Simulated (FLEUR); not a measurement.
System: TiPd₂, space group I4/mmm (No. 139).

The given structure:
```
Pd Ti
1.0
    -1.63740    1.63740    4.38823
     1.63740   -1.63740    4.38823
     1.63740    1.63740   -4.38823
Pd Ti
2 1
Cartesian
  0.0000 0.0000 3.0115
  0.0000 0.0000 5.7650
  0.0000 0.0000 0.0000
```

Calculation (FLEUR MaX-R8.1 (later development tree)): all-electron LAPW DFT, no spin polarisation; energies at scaled volumes of the given cell, shape and fractions fixed, counted from the fit's minimum, third-order Birch-Murnaghan fit. Level: PBEsol.

k mesh 11×11×11; occupations Fermi–Dirac; smearing width 0.05 eV; potentials all electron; program settings basis FLAPW, kmax 4.67 1/bohr.

Describe the result: the energy against volume. The volume takes the values 14.75, 15.06, 15.37, 15.69, 16.00, 16.31, 16.63 Å³/atom.

A third-order Birch–Murnaghan fit gives V0 = 14.92 Å³/atom, B0 = 187 GPa and B′ = 4.9. The energy is 1.17 meV/atom at volume 14.75 Å³/atom and 92.73 meV/atom at 16.63 Å³/atom; the lowest computed point is at volume 15.06 Å³/atom (0.78 meV/atom), in a single well.

```csv
volume (Å³/atom),energy (meV/atom)
14.75,1.17
15.06,0.78
15.37,7.69
15.69,21.04
16.00,40.11
16.31,64.19
16.63,92.73
```

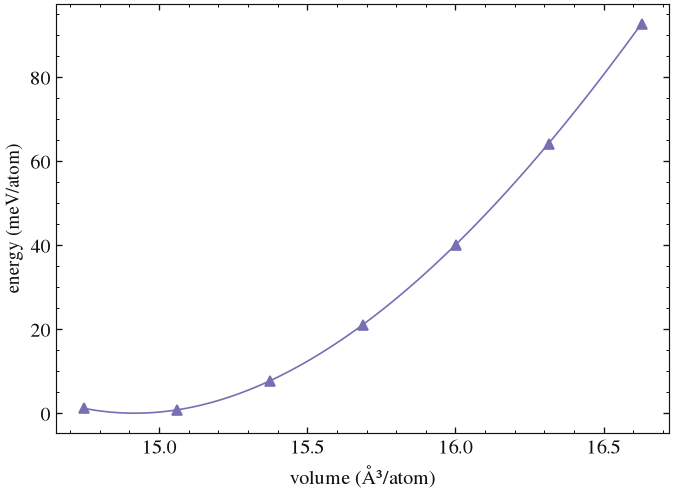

Keep in mind: shape and atomic fractions are frozen while scaling, which makes layered, chain and framework solids too stiff.
